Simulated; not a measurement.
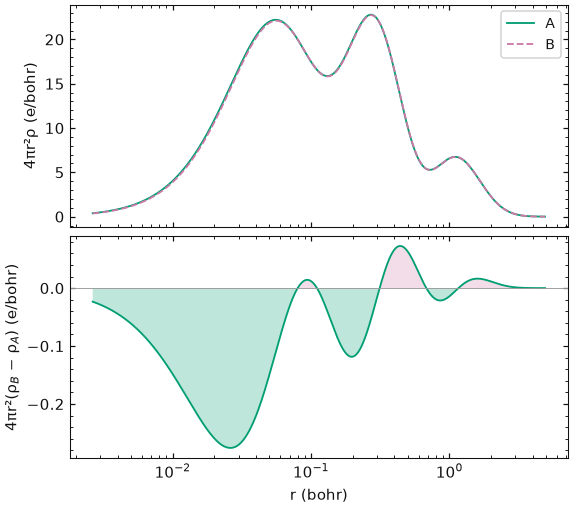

The potassium ion K⁺ in [Ar] was computed at two levels of relativity: the Dirac run; the non-relativistic run. Computed with the in-house radial solver. Models: Dirac Kohn-Sham, LDA (Slater exchange, Perdew-Wang correlation), spin-unpolarised, spherical densities, point nucleus and non-relativistic Kohn-Sham, LDA (Slater exchange, Perdew-Wang correlation), spin-unpolarised, spherical densities, point nucleus.

The plot shows both radial densities and the radial density of run B less that of run A; on the logarithmic r axis, areas aren't charges.

### Which run is A and which is B? Where does the charge move?

A is the Dirac run; B is the non-relativistic run. B holds 0.033 electrons more than A where the difference is positive (most at r = 0.44 bohr) and 0.033 electrons fewer where it is negative (most at r = 0.026 bohr), with no net change. Relativity draws the inner s and p1/2 density in, so the more relativistic run gains charge close to the nucleus.

Timing: of two timed runs behind this, the shorter took 0.06 s of wall time and the longer 0.07 s, on one thread (processor not recorded).
